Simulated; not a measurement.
# I on the O site in Ga₂O₃: how the atoms around it move

I on the O site in Ga₂O₃, a crystal with space group R3̄c: charge state +1, in a supercell of 80 atoms. The atoms were relaxed with PBEsol.

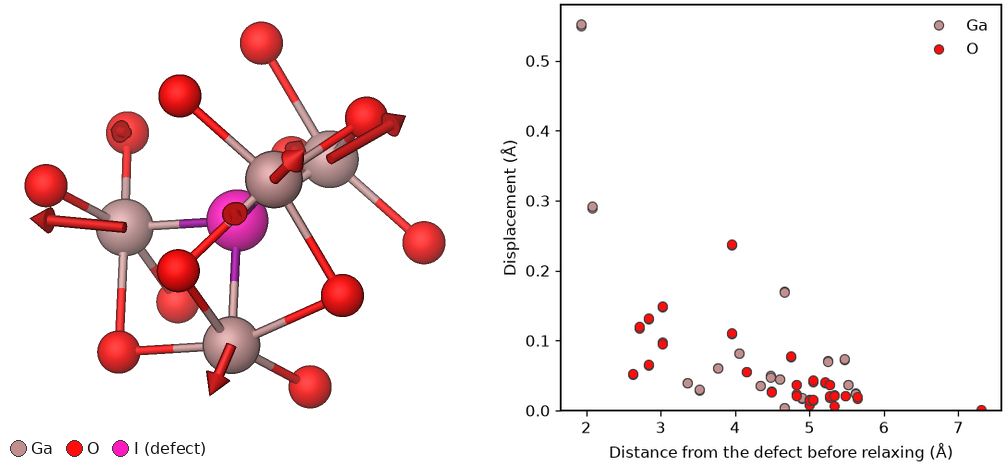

Left: the surroundings of the defect before relaxing, with arrows 3 times as long as the displacements. Right: how far each other atom moves.

The nearest neighbours of the I atom are four Ga. Their distance from it grows from 2.00 to 2.43 Å on average. I itself leaves the site's centre by 0.20 Å. The largest displacement of another atom is 0.55 Å; beyond 5.0 Å, half the shortest distance between a defect and its periodic image, no atom moves by more than 0.08 Å.

Run time: 87 s on 8 threads of Arm Neoverse V2, shared host (relaxation of atoms, PBEsol, Ga32IO47, 80 atoms, charge +1, k-mesh 1×1×1, cutoff 420 eV).
